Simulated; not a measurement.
# Run report: C3H9BF2Si, single-point calculation

System: C3H9BF2Si, SMILES C[Si](C)(C)B(F)F.
Method: RKS r2SCAN/cc-pVDZ.

Some settings of this run were made unusual or wrong on purpose. The geometry comes from this level: PBE0-D4/def2-TZVP.

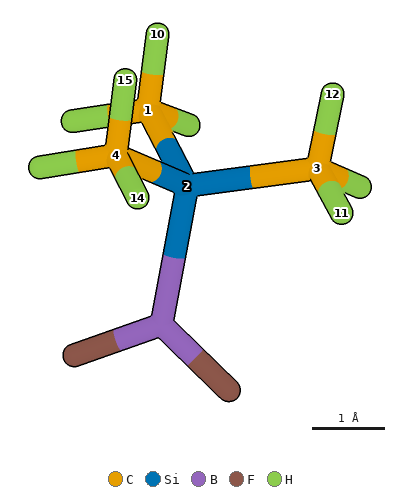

Figure 1. The structure (stick view, seen at a tilt; atoms are numbered from 1 in the order of the input).

**Input file**
```yaml
crystal:
  periodic: [false, false, false]
  atoms:
    - {symbol: C, position_ang: [0.408011, 0.900303, 1.568811]}
    - {symbol: Si, position_ang: [0.009903, 0.026485, -0.045171]}
    - {symbol: C, position_ang: [1.318473, -1.256452, -0.435829]}
    - {symbol: C, position_ang: [-1.683052, -0.777010, 0.076485]}
    - {symbol: B, position_ang: [-0.052050, 1.426280, -1.530432]}
    - {symbol: F, position_ang: [-0.907470, 2.438797, -1.494293]}
    - {symbol: F, position_ang: [0.742527, 1.401841, -2.590000]}
    - {symbol: H, position_ang: [1.393563, 1.371290, 1.538071]}
    - {symbol: H, position_ang: [-0.329088, 1.676335, 1.789018]}
    - {symbol: H, position_ang: [0.403871, 0.187370, 2.398372]}
    - {symbol: H, position_ang: [1.104761, -1.764450, -1.379481]}
    - {symbol: H, position_ang: [1.366198, -2.014576, 0.350855]}
    - {symbol: H, position_ang: [2.307135, -0.798942, -0.522037]}
    - {symbol: H, position_ang: [-1.943569, -1.305896, -0.843578]}
    - {symbol: H, position_ang: [-1.702555, -1.501582, 0.895661]}
    - {symbol: H, position_ang: [-2.459556, -0.032391, 0.267848]}
basis:
  gaussian: {orbitals: cc-pVDZ, final_grid: {core_spheres: 1, valence_spheres: 1, degree: 1}}
hamiltonian: {xc: {name: r2SCAN}}
```

Hardware: 8 threads of Arm Neoverse V1, 23 GiB of memory available, shared host.

Launched with:
```bash
dft run in.yaml --threads 8 --pin off --events-out ev --progress --plain --max-ram 18278MiB
```

**The program's output**
```
Functional definition: r2SCAN
  name "r2SCAN"
  cite "Furness, Kaplan, Ning, Perdew & Sun, J. Phys. Chem. Lett. 11, 8208 (2020) doi:10.1021/acs.jpclett.0c02405"
  cite "Furness, Kaplan, Ning, Perdew & Sun, J. Phys. Chem. Lett. 11, 9248 (2020) doi:10.1021/acs.jpclett.0c03077"
  parent r2scan
  parameter k0 = 0.174
  parameter k1 = 0.065
  parameter a1 = 4.9479
  exchange = r2scan_x(k0 = k0, k1 = k1, a1 = a1)
  correlation = r2scan_c
1726 factors; their error is unknown
mean field evaluation 1: about -17229.4046 eV, gradient 8.1e1 eV
mean field evaluation 2: about -17217.4577 eV, gradient 1.0e2 eV
mean field evaluation 4: about -17244.3177 eV, gradient 4.1e0 eV
mean field evaluation 8: about -17176.7298 eV, gradient 1.1e2 eV
mean field evaluation 16: about -17262.5724 eV, gradient 2.6e1 eV
mean field evaluation 32: about -17266.5332 eV, gradient 9.3e-3 eV
a density is far from that of the atoms, so the factors are made again for it
1759 factors; integrals over basis functions are off by at most 5.5e-4 eV
mean field evaluation 64: about -17262.5507 eV, gradient 2.9e1 eV
mean field evaluation 96: about -17216.1825 eV, gradient 3.1e1 eV
mean field -17266.53178059 eV, -634.5333392610 hartree, gradient 2.6e-5 eV, S^2 0.000000; 5 other end points of the search recorded, 0 dependent functions left out
reference -17266.53182437 eV, -634.5333408699 hartree; 32, 32 occupied and 115, 115 virtual orbitals, 1759 factors
Total energy: -17266.53182437 eV, -634.5333408699 hartree
```

**Outcome**

```tsv
quantity	value
outcome	converged
total energy	−17266.5318 eV
SCF solution under orbital rotations	stable
wall time	8 s (CPU time 49 s)
peak memory	0.4 GiB
```

The input was spoiled on purpose: grid. The program still converged, but the numbers can't be taken as results for the intended system.
